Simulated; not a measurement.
# How the atoms sit in LaZn

LaZn in the orthorhombic space group Cmmm; a = 7.304 Å, b = 7.431 Å and c = 3.657 Å. Cell and atoms were relaxed with PBEsol.

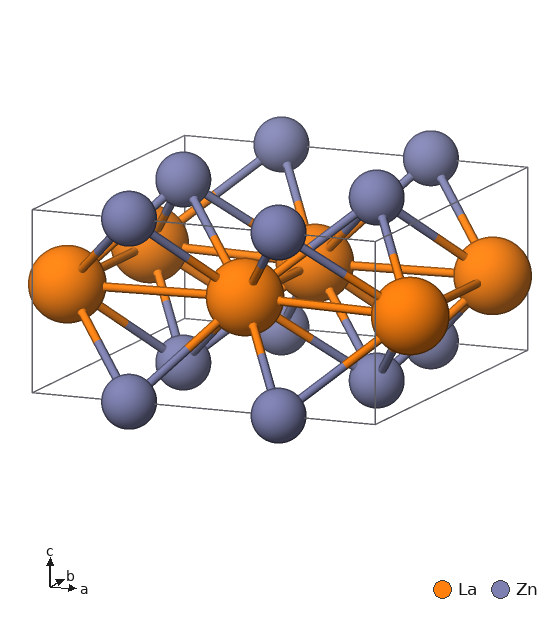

The frame is the conventional cell.

Each La has eight Zn and six La neighbours, 3.15–4.02 Å away. Each Zn has eight La neighbours, 3.15–3.24 Å away, at the corners of a distorted cube.

With 4 formula units in a cell of 198.5 Å³ the density is 6.84 g/cm³.

The run (cell relaxation, PBEsol, LaZn, 4 atoms, k-mesh 8×8×12, cutoff 420 eV) took 20 s on 4 threads of Arm Neoverse V1, shared host.
